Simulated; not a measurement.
Geometry relaxation, with input and output: ZrTaRu2 (part 1 of 3)

- system: ZrTaRu2 (interface cell, 16 atoms in the cell)
- method: DFT PBEsol, scalar-relativistic, plane waves, PAW, no spin polarisation

The structure derives from an entry of the Crystallography Open Database. It belongs to a series of runs on one base structure; here: coherent stack. Figures and captions count atoms from 1; the log counts them from 0 in places.

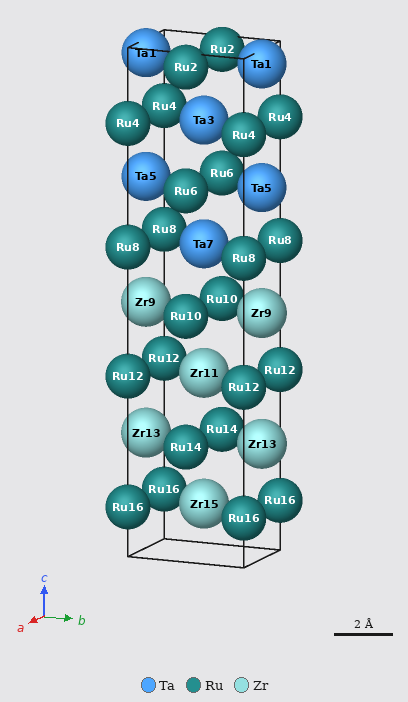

Figure 1. The input geometry (spheres-only view of the reduced cell, seen slightly off an axis; atoms are numbered from 1 in the order of the input). An atom can appear more than once, as a periodic image.

**Summary**

| quantity | value |
| --- | --- |
| outcome | converged |
| electrons treated | 228 |
| free energy | −102279.9615 eV |
| Fermi energy | 20.785 eV |
| gap on the k-point mesh | none (metallic) |
| final volume | 255.94 Å³ |
| largest force (length of the vector) at the end | 0.018 eV/Å |
| hardware | 2 threads of Intel Xeon (Granite Rapids), 32 GiB of memory available, shared host |
| wall time | 10 min (CPU time 20 min) |
| peak memory | 1.8 GiB |

**Remarks**

Spin–orbit coupling is left out, which matters for Ta.

**Input file**
```yaml
crystal:
  lattice:
    - [3.1398067965, 0.0, 0.0]
    - [0.0, 4.4403573549, 0.0]
    - [0.0, 17.767545828, 18.2723234694]
  atoms:
    - { symbol: Ta, position: [0.5, 0.8905071524, 0.0273637888] }
    - { symbol: Ru, position: [0.0, 0.3905071524, 0.0273637888] }
    - { symbol: Ta, position: [0.5, 0.9043197811, 0.1488687896] }
    - { symbol: Ru, position: [0.0, 0.4043197811, 0.1488687896] }
    - { symbol: Ta, position: [0.5, 0.9181324099, 0.2703737903] }
    - { symbol: Ru, position: [0.0, 0.4181324099, 0.2703737903] }
    - { symbol: Ta, position: [0.5, 0.9319450387, 0.3918787911] }
    - { symbol: Ru, position: [0.0, 0.4319450387, 0.3918787911] }
    - { symbol: Zr, position: [0.5, 0.9319450387, 0.5168787911] }
    - { symbol: Ru, position: [0.0, 0.4319450387, 0.5168787911] }
    - { symbol: Zr, position: [0.5, 0.9181324099, 0.6453737903] }
    - { symbol: Ru, position: [0.0, 0.4181324099, 0.6453737903] }
    - { symbol: Zr, position: [0.5, 0.9043197811, 0.7738687896] }
    - { symbol: Ru, position: [0.0, 0.4043197811, 0.7738687896] }
    - { symbol: Zr, position: [0.5, 0.8905071524, 0.9023637888] }
    - { symbol: Ru, position: [0.0, 0.3905071524, 0.9023637888] }
basis:
  ecutwfc: 420
kpoints:
  mp_grid: { grid: [11, 8, 2] }
hamiltonian:
  xc: pbesol
scf:
  occupations: { method: gaussian, width: 0.1 }
output:
  forces: true
  stress: true
  eigenvalues: true
  populations: true
  write_density: true
  write_potential: true
  elf: true
  volumetric_format: npy
relax:
  adjacent_minimum: "off"
  f_tol: 0.02
  max_steps: 70
  cell: { fix: [a, b, gamma], stress_tol: 0.15 }
```

Run as:
```bash
dft run input.yaml --threads 2 --pin off --max-ram 5120MiB --backend cpu --events-out ev --progress --plain --runs-dir out
```

**The program's output**
```
Engine: dft, x86_64-unknown-linux-gnu
Pseudopotentials: kind: paw
Pseudopotential: Ta, paw, valence charge 13, recommended cutoff 420 eV (normal), Ta.paw
Pseudopotential: Ru, paw, valence charge 16, recommended cutoff 420 eV (normal), Ru.paw
Pseudopotential: Zr, paw, valence charge 12, recommended cutoff 420 eV (normal), Zr.paw
Functional definition: PBEsol
  exchange = pbesol_x
  correlation = pbesol_c
Crystal: 16 atoms, lattice volume = 254.750 Å³
Basis set: ecut = 420 eV, 4977 PW (Γ), exchange–correlation on 48×60×360 points (8 copies of the dense FFT grid, shifted against one another)
Bands: 137, of which v1, the nominal top of the filled ones, is band 114 counted from 1 (113 counted from 0)
Symmetry: 4 space group operations
Space group: P2/m (ITA 10), of the structure as read, at distance tolerance 6.3e-5 Å
k-points: 60 of 176
Non-local potential: Ta, projectors of the file, l = 0: 3, l = 1: 2, l = 2: 2, l = 3: 1
Non-local potential: Ru, projectors of the file, l = 0: 3, l = 1: 2, l = 2: 2, l = 3: 1
Non-local potential: Zr, projectors of the file, l = 0: 3, l = 1: 2, l = 2: 2, l = 3: 2
PAW form: soft (Blöchl's): semilocal exchange-correlation on the pseudo side does not see the compensation charge
PAW frozen core: Ta, regenerated for the run's functional, and the local potential with it (the file was generated under x = pbe(κ = 0.804, μ = 0.2195149727645171), c = pbe(β = 0.06672455060314922))
PAW frozen core: Ru, regenerated for the run's functional, and the local potential with it (the file was generated under x = pbe(κ = 0.804, μ = 0.2195149727645171), c = pbe(β = 0.06672455060314922))
PAW frozen core: Zr, regenerated for the run's functional, and the local potential with it (the file was generated under x = pbe(κ = 0.804, μ = 0.2195149727645171), c = pbe(β = 0.06672455060314922))
PAW one-centre angular grid: Ta, 590 points (default); XC on 64 Gauss nodes
PAW one-centre angular grid: Ru, 590 points (default); XC on 64 Gauss nodes
PAW one-centre angular grid: Zr, 590 points (default); XC on 64 Gauss nodes
Initial density: superposition of atomic densities (neutral atoms: chi_scale 0, normalization atom), corrected by the library's trained network
Initial wavefunctions: pseudopotential atomic-orbital guess
Functional: x = pbesol(κ = 0.804, μ = 0.12345679012345678), c = pbesol(β = 0.046)
SCF iter   1: F=—  HF=-102279.729470 eV  |F-HF|=—  |Δ(HF+E_count)|=         —  Δρ=1.35e-2  dr2=6.45e0  ethr=1.77e-3  ⟨swp⟩=4.3  Hψ=25754  notcnv=0
preconditioner: auto → Kerker (q_TF=auto, 2.678 Å⁻¹)  [metal: Δε(μ)=0.001 eV  Ē_g=4.544 eV  σ=0.100 eV  W_gap=0.00  n_scr=90 (ndim 8)  ℏωp=23.3 eV  f_vac=0.000  D(μ)=15.88/eV (n_scr^D=156)]
SCF iter   2: F=—  HF=-102279.645845 eV  |F-HF|=—  |Δ(HF+E_count)|=   8.36e-2  Δρ=5.83e-3  dr2=2.44e0  ethr=1.77e-3  ⟨swp⟩=1.0  Hψ=9480  notcnv=0  defer=1
SCF iter   3: F=—  HF=-102279.609099 eV  |F-HF|=—  |Δ(HF+E_count)|=   3.67e-2  Δρ=1.44e-3  dr2=1.48e-1  ethr=1.07e-3  ⟨swp⟩=1.0  Hψ=7557  notcnv=0  defer=2
SCF iter   4: F=—  HF=-102279.605844 eV  |F-HF|=—  |Δ(HF+E_count)|=   3.26e-3  Δρ=3.64e-4  dr2=2.32e-3  ethr=6.51e-5  ⟨swp⟩=1.1  Hψ=7566  notcnv=0  defer=2
SCF iter   5: F=—  HF=-102279.605709 eV  |F-HF|=—  |Δ(HF+E_count)|=   1.35e-4  Δρ=1.04e-4  dr2=1.29e-4  ethr=1.02e-6  ⟨swp⟩=1.4  Hψ=7605  notcnv=0  defer=2
SCF iter   6: F=—  HF=-102279.605712 eV  |F-HF|=—  |Δ(HF+E_count)|=   2.75e-6  Δρ=2.42e-5  dr2=3.39e-6  ethr=5.66e-8  ⟨swp⟩=2.0  Hψ=8134  notcnv=0  defer=2
SCF iter   7: F=—  HF=-102279.605388 eV  |F-HF|=—  |Δ(HF+E_count)|=   3.24e-4  Δρ=6.95e-6  dr2=5.84e-7  ethr=1.49e-9  ⟨swp⟩=2.1  Hψ=14951  notcnv=0  defer=93
SCF iter   8: F=-102279.605388 eV  HF=-102279.605388 eV  |F-HF|=1.82e-8  |Δ(HF+E_count)|=   4.20e-8  Δρ=2.34e-6  dr2=2.20e-8  ethr=4.39e-11  ⟨swp⟩=11.1  Hψ=54642  notcnv=0
SCF 1 converged in 8 iterations: F = -102279.605388 eV  dr2 = 2.20e-8
  greatest PAW one-centre occupation: 1.000 electrons in one spin orbital (limit 2), on the Ta atom at site 4 (counted from 0), in its partial waves of l = 0
relax step   1: F+E_penalty+E_count = -102279.60538769 eV  Δ(F+E_penalty+E_count) = +0.000e0 eV  max|allowed force component| = 5.113e-1 eV/Å  Δτ_max = 0.0000 Å  P = +3.353 GPa  Ω = 254.750 Å³  fix = [a, b, gamma]  reactions: a +5.032, b +4.868 GPa  (8 SCF iters, dr2 threshold 1.00e-7 eV, accepted)
Crystal: 16 atoms, lattice volume = 255.290 Å³
Basis set: ecut = 420 eV, 4995 PW (Γ), exchange–correlation on 48×60×360 points (8 copies of the dense FFT grid, shifted against one another)
Initial density: handed on by an earlier stage of this run
Initial wavefunctions: those handed on with the density
SCF iter   1: F=—  HF=-102280.117520 eV  |F-HF|=—  |Δ(HF+E_count)|=         —  Δρ=2.38e-2  dr2=3.14e1  ethr=3.10e-3  ⟨swp⟩=7.8  Hψ=21710  notcnv=0
preconditioner: auto → Kerker (q_TF=auto, 2.677 Å⁻¹)  [metal: Δε(μ)=0.003 eV  Ē_g=4.550 eV  σ=0.100 eV  W_gap=0.02  n_scr=90 (ndim 8)  ℏωp=23.2 eV  f_vac=0.000  D(μ)=13.82/eV (n_scr^D=140)]
SCF iter   2: F=—  HF=-102279.842124 eV  |F-HF|=—  |Δ(HF+E_count)|=   2.75e-1  Δρ=1.16e-2  dr2=1.21e1  ethr=3.10e-3  ⟨swp⟩=1.0  Hψ=9480  notcnv=0  defer=1
SCF iter   3: F=—  HF=-102279.673064 eV  |F-HF|=—  |Δ(HF+E_count)|=   1.69e-1  Δρ=3.22e-3  dr2=2.74e-1  ethr=3.10e-3  ⟨swp⟩=1.2  Hψ=7566  notcnv=0  defer=1
SCF iter   4: F=—  HF=-102279.663278 eV  |F-HF|=—  |Δ(HF+E_count)|=   9.79e-3  Δρ=9.69e-4  dr2=2.09e-2  ethr=1.20e-4  ⟨swp⟩=1.2  Hψ=9504  notcnv=0  defer=410
SCF iter   5: F=—  HF=-102279.662434 eV  |F-HF|=—  |Δ(HF+E_count)|=   8.44e-4  Δρ=2.99e-4  dr2=1.13e-3  ethr=9.18e-6  ⟨swp⟩=1.2  Hψ=7550  notcnv=0  defer=410
SCF iter   6: F=—  HF=-102279.662042 eV  |F-HF|=—  |Δ(HF+E_count)|=   3.91e-4  Δρ=5.67e-5  dr2=4.43e-5  ethr=4.95e-7  ⟨swp⟩=2.0  Hψ=8160  notcnv=0  defer=410
SCF iter   7: F=—  HF=-102279.662039 eV  |F-HF|=—  |Δ(HF+E_count)|=   3.92e-6  Δρ=2.23e-5  dr2=5.63e-6  ethr=1.94e-8  ⟨swp⟩=2.0  Hψ=14328  notcnv=0  defer=410
SCF iter   8: F=-102279.662038 eV  HF=-102279.662038 eV  |F-HF|=2.08e-7  |Δ(HF+E_count)|=   4.78e-7  Δρ=7.04e-6  dr2=2.42e-7  ethr=7.02e-10  ⟨swp⟩=14.5  Hψ=62449  notcnv=0
SCF 2 converged in 8 iterations: F = -102279.662038 eV  dr2 = 2.42e-7
relax step   2: F+E_penalty+E_count = -102279.66203784 eV  Δ(F+E_penalty+E_count) = -5.665e-2 eV  max|allowed force component| = 2.672e-1 eV/Å  Δτ_max = 0.0953 Å  P = +3.257 GPa  Ω = 255.290 Å³  energy of the carried Pulay correction = -1.663e-4 eV  fix = [a, b, gamma]  reactions: a +4.956, b +4.819 GPa  (8 SCF iters, dr2 threshold 1.60e-6 eV, accepted)
[... from here on the SCF iterations and repeated set-up lines of each step are left out, up to the last step ...]
SCF 3 converged in 6 iterations: F = -102279.672494 eV  dr2 = 4.60e-7
relax step   3: F+E_penalty+E_count = -102279.67249431 eV  Δ(F+E_penalty+E_count) = -1.046e-2 eV  max|allowed force component| = 1.603e-1 eV/Å  Δτ_max = 0.0336 Å  P = +3.303 GPa  Ω = 255.184 Å³  energy of the carried Pulay correction = -1.335e-4 eV  fix = [a, b, gamma]  reactions: a +5.064, b +4.822 GPa  (6 SCF iters, dr2 threshold 1.60e-6 eV, accepted)
SCF 4 converged in 6 iterations: F = -102279.676985 eV  dr2 = 3.12e-7
relax step   4: F+E_penalty+E_count = -102279.67698462 eV  Δ(F+E_penalty+E_count) = -4.490e-3 eV  max|allowed force component| = 2.788e-2 eV/Å  Δτ_max = 0.0155 Å  P = +3.261 GPa  Ω = 255.139 Å³  energy of the carried Pulay correction = -1.198e-4 eV  fix = [a, b, gamma]  reactions: a +4.956, b +4.823 GPa  (6 SCF iters, dr2 threshold 1.60e-6 eV, accepted)
SCF 5 converged in 6 iterations: F = -102279.677632 eV  dr2 = 2.84e-8
relax step   5: F+E_penalty+E_count = -102279.67763159 eV  Δ(F+E_penalty+E_count) = -6.470e-4 eV  max|allowed force component| = 2.715e-2 eV/Å  Δτ_max = 0.0058 Å  P = +3.309 GPa  Ω = 255.119 Å³  energy of the carried Pulay correction = -1.137e-4 eV  fix = [a, b, gamma]  reactions: a +4.995, b +4.849 GPa  (6 SCF iters, dr2 threshold 4.86e-8 eV, accepted)
SCF 6 converged in 8 iterations: F = -102279.680769 eV  dr2 = 1.88e-9
relax step   6: F+E_penalty+E_count = -102279.68076941 eV  Δ(F+E_penalty+E_count) = -3.138e-3 eV  max|allowed force component| = 8.410e-2 eV/Å  Δτ_max = 0.0199 Å  P = +3.283 GPa  Ω = 255.182 Å³  energy of the carried Pulay correction = -1.329e-4 eV  fix = [a, b, gamma]  reactions: a +4.816, b +4.855 GPa  (8 SCF iters, dr2 threshold 4.61e-8 eV, accepted)
SCF 7 converged in 8 iterations: F = -102279.706183 eV  dr2 = 1.76e-8
relax step   7: F+E_penalty+E_count = -102279.70618349 eV  Δ(F+E_penalty+E_count) = -2.541e-2 eV  max|allowed force component| = 1.983e-1 eV/Å  Δτ_max = 0.0520 Å  P = +3.295 GPa  Ω = 255.261 Å³  energy of the carried Pulay correction = -1.571e-4 eV  fix = [a, b, gamma]  reactions: a +4.185, b +5.038 GPa  (8 SCF iters, dr2 threshold 4.42e-7 eV, accepted)
SCF 8 converged in 7 iterations: F = -102279.781281 eV  dr2 = 7.91e-7
relax step   8: F+E_penalty+E_count = -102279.78128074 eV  Δ(F+E_penalty+E_count) = -7.510e-2 eV  max|allowed force component| = 3.934e-1 eV/Å  Δτ_max = 0.0569 Å  P = +2.540 GPa  Ω = 255.972 Å³  energy of the carried Pulay correction = -3.756e-4 eV  fix = [a, b, gamma]  reactions: a +2.832, b +4.867 GPa  (7 SCF iters, dr2 threshold 1.60e-6 eV, accepted)
SCF 9 converged in 6 iterations: F = -102279.816142 eV  dr2 = 7.14e-7
relax step   9: F+E_penalty+E_count = -102279.81614197 eV  Δ(F+E_penalty+E_count) = -3.486e-2 eV  max|allowed force component| = 4.105e-1 eV/Å  Δτ_max = 0.0259 Å  P = +2.407 GPa  Ω = 256.140 Å³  energy of the carried Pulay correction = -4.272e-4 eV  fix = [a, b, gamma]  reactions: a +2.479, b +4.864 GPa  (6 SCF iters, dr2 threshold 1.60e-6 eV, accepted)
SCF 10 converged in 10 iterations: F = -102279.794760 eV  dr2 = 4.10e-8
relax step  10: F+E_penalty+E_count = -102279.79476029 eV  Δ(F+E_penalty+E_count) = +2.138e-2 eV  max|allowed force component| = 8.401e-1 eV/Å  Δτ_max = 0.1950 Å  P = +2.395 GPa  Ω = 256.582 Å³  energy of the carried Pulay correction = -5.624e-4 eV  fix = [a, b, gamma]  (10 SCF iters, dr2 threshold 1.60e-6 eV, rejected (line search))
SCF 11 converged in 11 iterations: F = -102279.866490 eV  dr2 = 1.50e-10
relax step  11: F+E_penalty+E_count = -102279.86649011 eV  Δ(F+E_penalty+E_count) = -5.035e-2 eV  max|allowed force component| = 7.380e-1 eV/Å  Δτ_max = 0.0939 Å  P = +2.851 GPa  Ω = 255.314 Å³  energy of the carried Pulay correction = -1.735e-4 eV  fix = [a, b, gamma]  reactions: a +2.101, b +5.970 GPa  (11 SCF iters, accepted)
SCF 12 converged in 7 iterations: F = -102279.950051 eV  dr2 = 4.77e-7
relax step  12: F+E_penalty+E_count = -102279.95005123 eV  Δ(F+E_penalty+E_count) = -8.356e-2 eV  max|allowed force component| = 1.845e-1 eV/Å  Δτ_max = 0.1000 Å  P = +2.526 GPa  Ω = 255.770 Å³  energy of the carried Pulay correction = -3.137e-4 eV  fix = [a, b, gamma]  reactions: a +2.117, b +5.497 GPa  (7 SCF iters, dr2 threshold 1.60e-6 eV, accepted)
SCF 13 converged in 6 iterations: F = -102279.960363 eV  dr2 = 4.48e-7
relax step  13: F+E_penalty+E_count = -102279.96036316 eV  Δ(F+E_penalty+E_count) = -1.031e-2 eV  max|allowed force component| = 3.921e-2 eV/Å  Δτ_max = 0.0194 Å  P = +2.555 GPa  Ω = 255.831 Å³  energy of the carried Pulay correction = -3.326e-4 eV  fix = [a, b, gamma]  reactions: a +2.065, b +5.518 GPa  (6 SCF iters, dr2 threshold 1.60e-6 eV, accepted)
SCF 14 converged in 6 iterations: F = -102279.961019 eV  dr2 = 3.52e-8
relax step  14: F+E_penalty+E_count = -102279.96101855 eV  Δ(F+E_penalty+E_count) = -6.554e-4 eV  max|allowed force component| = 1.680e-2 eV/Å  Δτ_max = 0.0071 Å  P = +2.421 GPa  Ω = 255.935 Å³  energy of the carried Pulay correction = -3.644e-4 eV  fix = [a, b, gamma]  reactions: a +1.974, b +5.389 GPa  (6 SCF iters, dr2 threshold 9.61e-8 eV, accepted)
Initial wavefunctions: pseudopotential atomic-orbital guess (no wavefunctions were taken with the density)
iter 1 solved again at ethr=1.79e-7 eV; its pass at ethr=3.10e-3 eV (dr2=4.09e-4 eV) is discarded
SCF iter   1: F=—  HF=-102279.961806 eV  |F-HF|=—  |Δ(HF+E_count)|=         —  Δρ=1.18e-4  dr2=1.13e-6  ethr=1.79e-7  ⟨swp⟩=3.0  Hψ=45562  notcnv=0
preconditioner: auto → Kerker (q_TF=auto, 2.676 Å⁻¹)  [metal: Δε(μ)=0.008 eV  Ē_g=4.543 eV  σ=0.100 eV  W_gap=0.04  n_scr=86 (ndim 8)  ℏωp=23.2 eV  f_vac=0.000  D(μ)=7.82/eV (n_scr^D=48)]
SCF iter   2: F=—  HF=-102279.961486 eV  |F-HF|=—  |Δ(HF+E_count)|=   3.19e-4  Δρ=6.00e-5  dr2=2.80e-7  ethr=4.94e-10  ⟨swp⟩=2.0  Hψ=14621  notcnv=0
SCF iter   3: F=—  HF=-102279.961488 eV  |F-HF|=—  |Δ(HF+E_count)|=   1.84e-6  Δρ=2.44e-6  dr2=6.06e-9  ethr=1.23e-10  ⟨swp⟩=1.3  Hψ=9340  notcnv=0
iter 4 did not close the SCF: its close was put off for the readings that it lacked (scf_convergence_deferred on its scf_iter line)
SCF iter   4: F=-102279.961488 eV  HF=-102279.961488 eV  |F-HF|=1.14e-9  |Δ(HF+E_count)|=   2.56e-9  Δρ=4.76e-7  dr2=1.34e-9  ethr=2.66e-12  ⟨swp⟩=2.1  Hψ=11587  notcnv=0
iter 5 did not close the SCF: its close was put off for the readings that it lacked (scf_convergence_deferred on its scf_iter line)
SCF iter   5: F=-102279.961488 eV  HF=-102279.961488 eV  |F-HF|=7.28e-11  |Δ(HF+E_count)|=  2.91e-11  Δρ=9.40e-8  dr2=6.69e-11  ethr=1.00e-12  ⟨swp⟩=1.0  Hψ=8220  notcnv=0
SCF iter   6: F=-102279.961488 eV  HF=-102279.961488 eV  |F-HF|=2.91e-11  |Δ(HF+E_count)|=    0.00e0  Δρ=3.10e-8  dr2=1.75e-11  ethr=1.00e-12  ⟨swp⟩=4.0  Hψ=33876  notcnv=0
SCF 15 converged in 6 iterations: F = -102279.961488 eV  dr2 = 1.75e-11
relax step  15: F+E_penalty+E_count = -102279.96148828 eV  Δ(F+E_penalty+E_count) = -4.697e-4 eV  max|allowed force component| = 1.673e-2 eV/Å  Δτ_max = 0.0000 Å  P = +2.423 GPa  Ω = 255.935 Å³  fix = [a, b, gamma]  reactions: a +1.975, b +5.390 GPa  stress off target by 1.02e-1 GPa on what of the cell is left free  SCF on the basis re-selected at this cell (its energy is not comparable with the rows above)  (6 SCF iters)
```

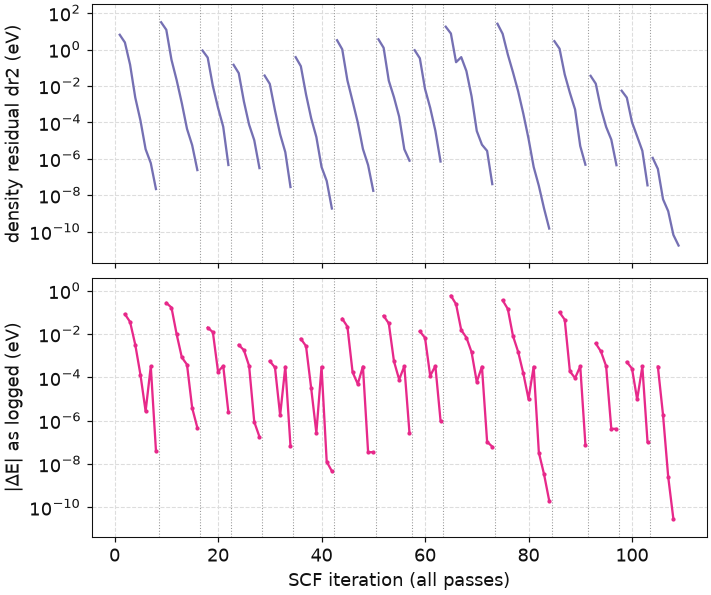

Figure 2. Convergence of the self-consistent field: density residual dr2 and size of the energy change against the SCF iteration. The dotted lines part the SCF passes of the relaxation: geometry steps, rejected trials and re-solves on a re-selected basis. The 15 passes take 6 to 11 iterations each, 109 in all.

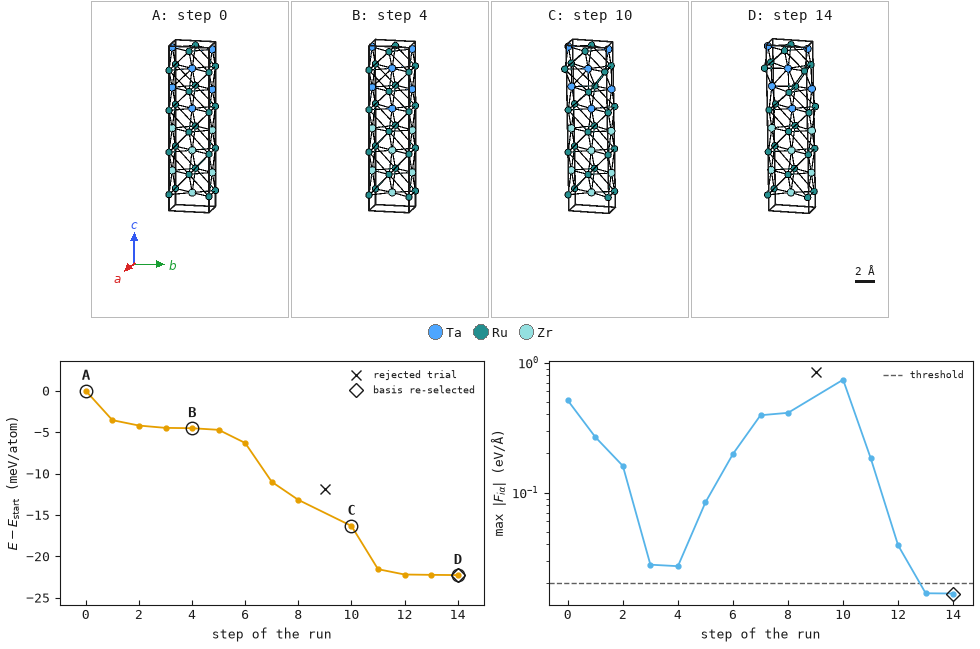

Figure 3. Frames of the relaxation (ball-and-stick view of the reduced cell, seen slightly off an axis) above the curves, on which the letters mark them (the first geometry is step 0 here and step 1 in the log).
